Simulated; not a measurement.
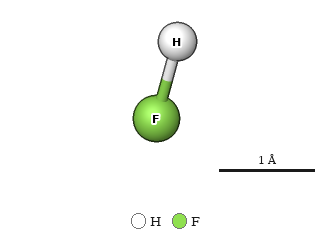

*The starting structure (ball-and-stick view, seen at an oblique angle).*

# Geometry relaxation, with input and output: HF

HF, computed with RKS PBE0-D4/def2-TZVP.

### The input
```yaml
crystal:
  periodic: [false, false, false]
  atoms:
    - {symbol: H, position_ang: [1.877874, -0.781758, 0.650935]}
    - {symbol: F, position_ang: [1.606116, -1.602989, 0.274965]}
basis:
  gaussian: {orbitals: def2-TZVP}
hamiltonian: {xc: pbe0, dispersion: d4}
relax: {f_tol: 0.005, max_steps: 200}
```

Machine: 8 threads of Intel Xeon @ 2.50GHz, 54 GiB of memory available, shared host.

Run as:
```bash
dft run in.yaml --threads 8 --pin off --events-out ev --progress --plain --max-ram 19148MiB
```

### What the program printed
```
Functional definition: PBE0
  name "PBE0"
  cite "Adamo & Barone, J. Chem. Phys. 110, 6158 (1999) doi:10.1063/1.478522"
  cite "Perdew, Burke & Ernzerhof, Phys. Rev. Lett. 77, 3865 (1996) doi:10.1103/PhysRevLett.77.3865"
  parent pbe
  parameter a = 0.25
  parameter kappa = 0.804
  parameter beta = 0.06672455060314922
  exchange = (1 - a)*pbe_x(kappa = kappa, mu = beta*pi^2/3) + a*exact_x
  correlation = pbe_c(beta = beta)
200 factors; their error is unknown
mean field evaluation 1: about -2730.4031 eV, gradient 3.1e1 eV
mean field evaluation 2: about -2729.0550 eV, gradient 4.6e1 eV
mean field evaluation 4: about -2731.7736 eV, gradient 1.4e-1 eV
mean field evaluation 8: about -2731.7863 eV, gradient 1.1e-2 eV
mean field -2731.78630623 eV, -100.3912950828 hartree, gradient 6.8e-6 eV, S^2 0.000000; 0 other end points of the search recorded, 0 dependent functions left out
the calculation of the forces begins
reference -2731.78631500 eV, -100.3912954051 hartree; 5, 5 occupied and 32, 32 virtual orbitals, 200 factors
relax step   1: F+E_penalty+E_count = -2731.78782710 eV  Δ(F+E_penalty+E_count) = +0.000e0 eV  max|allowed force component| = 1.126e0 eV/Å  Δτ_max = 0.0000 Å  (21 SCF iters, accepted)
these checks for a lower state are left out or cut short: starts, cluster_reference, orbital_swaps, neighbouring_geometries, increment
200 factors; their error is unknown
mean field evaluation 16: about -2731.7883 eV, gradient 3.5e-3 eV
mean field -2731.80095251 eV, -100.3918333234 hartree, gradient 2.4e-5 eV, S^2 0.000000; 0 other end points of the search recorded, 0 dependent functions left out
the calculation of the forces begins
reference -2731.80096102 eV, -100.3918336362 hartree; 5, 5 occupied and 32, 32 virtual orbitals, 200 factors
relax step   2: F+E_penalty+E_count = -2731.80246744 eV  Δ(F+E_penalty+E_count) = -1.464e-2 eV  max|allowed force component| = 2.589e-1 eV/Å  Δτ_max = 0.0091 Å  (25 SCF iters, accepted)
these checks for a lower state are left out or cut short: starts, cluster_reference, orbital_swaps, neighbouring_geometries, increment
200 factors; their error is unknown
mean field -2731.80169720 eV, -100.3918606905 hartree, gradient 2.5e-5 eV, S^2 0.000000; 0 other end points of the search recorded, 0 dependent functions left out
the calculation of the forces begins
reference -2731.80170564 eV, -100.3918610004 hartree; 5, 5 occupied and 32, 32 virtual orbitals, 200 factors
relax step   3: F+E_penalty+E_count = -2731.80321040 eV  Δ(F+E_penalty+E_count) = -7.430e-4 eV  max|allowed force component| = 1.625e-2 eV/Å  Δτ_max = 0.0026 Å  (25 SCF iters, accepted)
these checks for a lower state are left out or cut short: starts, cluster_reference, orbital_swaps, neighbouring_geometries, increment
200 factors; their error is unknown
mean field evaluation 32: about -2731.7890 eV, gradient 2.0e-5 eV
mean field -2731.80169951 eV, -100.3918607755 hartree, gradient 2.5e-5 eV, S^2 0.000000; 0 other end points of the search recorded, 0 dependent functions left out
the calculation of the forces begins
reference -2731.80170795 eV, -100.3918610856 hartree; 5, 5 occupied and 32, 32 virtual orbitals, 200 factors
relax step   4: F+E_penalty+E_count = -2731.80321285 eV  Δ(F+E_penalty+E_count) = -2.451e-6 eV  max|allowed force component| = 6.176e-3 eV/Å  Δτ_max = 0.0002 Å  (25 SCF iters, accepted)
these checks for a lower state are left out or cut short: starts, cluster_reference, orbital_swaps, neighbouring_geometries, increment
200 factors; their error is unknown
mean field -2731.80169997 eV, -100.3918607921 hartree, gradient 2.5e-5 eV, S^2 0.000000; 0 other end points of the search recorded, 0 dependent functions left out
the calculation of the forces begins
reference -2731.80170840 eV, -100.3918611022 hartree; 5, 5 occupied and 32, 32 virtual orbitals, 200 factors
relax step   5: F+E_penalty+E_count = -2731.80321326 eV  Δ(F+E_penalty+E_count) = -4.146e-7 eV  max|allowed force component| = 3.545e-6 eV/Å  Δτ_max = 0.0001 Å  (25 SCF iters, accepted)
200 factors; their error is unknown
mean field evaluation 64: about -2731.8017 eV, gradient 1.7e-4 eV
```

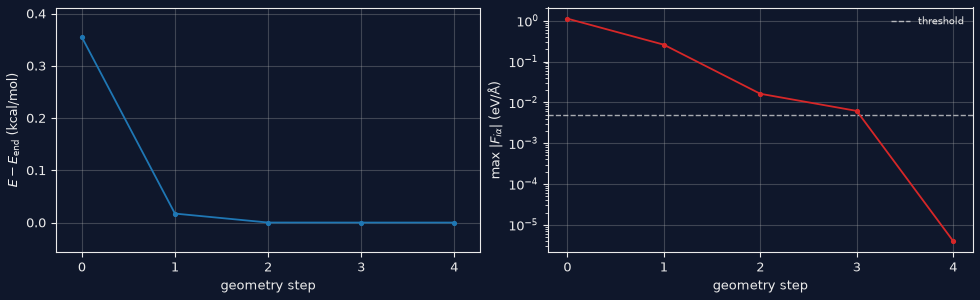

*Progress of the relaxation, step by step (the first geometry is step 0 here and step 1 in the log).*

After 4 geometry steps the energy has fallen by 0.35 kcal/mol. The largest force component goes from 1.1 to under 0.0001 eV/Å. The largest moves after the best rigid fit, 0.012 Å, are those of H1 and F2. By element the largest moves are F 0.012 Å, H 0.012 Å. Among the contacts that change: H1–F2 0.943 → 0.920 Å. (Atoms are counted from 1 in the order of the input.)

```
mean field -2731.80169997 eV, -100.3918607921 hartree, gradient 2.5e-5 eV, S^2 0.000000; 1 other end points of the search recorded, 0 dependent functions left out
the calculation of the forces begins
reference -2731.80170840 eV, -100.3918611022 hartree; 5, 5 occupied and 32, 32 virtual orbitals, 200 factors
Total energy: -2731.80322170 eV, -100.3919167147 hartree
Atom 0 at     1.874539    -0.791835     0.646322 Å, force    -0.000001    -0.000004    -0.000002 eV/Å
Atom 1 at     1.609451    -1.592912     0.279578 Å, force     0.000001     0.000004     0.000002 eV/Å
Dipole moment:     0.115487     0.348992     0.159773 e Å
```

### Trajectory as extended XYZ (Å, eV, eV/Å), 5 frames, from step=1 to step=5
```
2
Properties=species:S:1:pos:R:3:forces:R:3 step=1 energy=-2731.78783
H     1.8779   -0.7818    0.6509   -0.3725  -1.1258  -0.5154
F     1.6061   -1.6030    0.2750    0.3725   1.1258   0.5154
2
Properties=species:S:1:pos:R:3:forces:R:3 step=2 energy=-2731.80247
H     1.8753   -0.7897    0.6473   -0.0857  -0.2589  -0.1185
F     1.6087   -1.5951    0.2786    0.0857   0.2589   0.1185
2
Properties=species:S:1:pos:R:3:forces:R:3 step=3 energy=-2731.80321
H     1.8745   -0.7920    0.6463    0.0054   0.0163   0.0074
F     1.6095   -1.5928    0.2796   -0.0054  -0.0163  -0.0074
2
Properties=species:S:1:pos:R:3:forces:R:3 step=4 energy=-2731.80321
H     1.8746   -0.7918    0.6463   -0.0020  -0.0062  -0.0028
F     1.6094   -1.5930    0.2796    0.0020   0.0062   0.0028
2
Properties=species:S:1:pos:R:3:forces:R:3 step=5 energy=-2731.80321
H     1.8745   -0.7918    0.6463    0.0000   0.0000   0.0000
F     1.6095   -1.5929    0.2796    0.0000   0.0000   0.0000
```

### Results in brief

| quantity | value |
| --- | --- |
| outcome | converged |
| total energy | −2731.8032 eV |
| mean-field energy | −2731.8017 eV |
| dispersion energy | −0.0015 eV |
| SCF solution under orbital rotations | stable |
| largest force (length of the vector) at the end | under 0.001 eV/Å |
| dipole moment | 1.93 D |
| wall time | 0.55 s (CPU time 2 s) |
| peak memory | 0.47 GiB |
